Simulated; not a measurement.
# Al: a phonon dispersion with imaginary modes

Al (space group Im3̄m, No. 229); a = 3.187 Å. Frequencies computed with LDA by linear response on a 4 × 4 × 4 mesh of wavevectors (a plane-wave cutoff of 435 eV and 16 × 16 × 16 k-points).

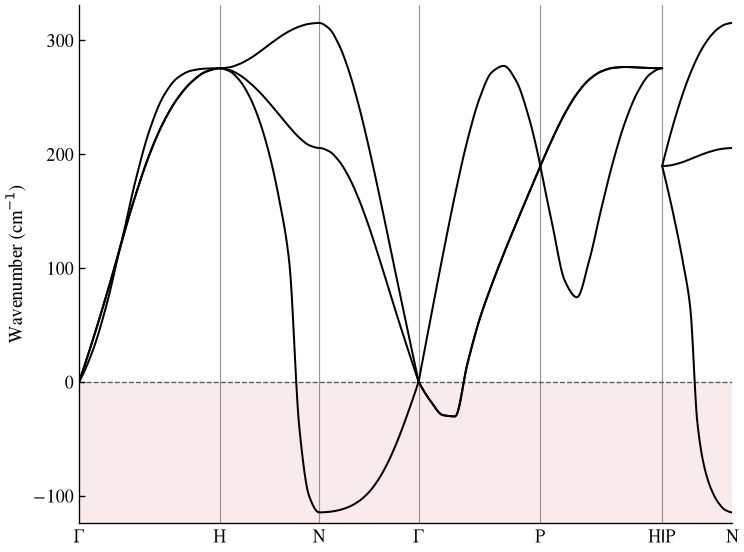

Imaginary frequencies are drawn below zero, as usual. Two branches dip below zero; the softest mode has 115i cm⁻¹, at N. A static lattice of this kind isn't a minimum of the energy with LDA: displacing the atoms along the softest mode lowers it. Interpolated over the whole Brillouin zone, roughly 12 % of the modes are imaginary. Vibrations at finite temperature, which this calculation leaves out, can still hold such a structure together.

This is not the usual form of Al, which has the space group Fm3̄m.

Cost of the run (DFPT phonons, LDA, Al, 1 atom, k-mesh 16×16×16, cutoff 435.4 eV, q-mesh 4×4×4): 70 s of wall time on 2 threads of Arm Neoverse N1, shared host.
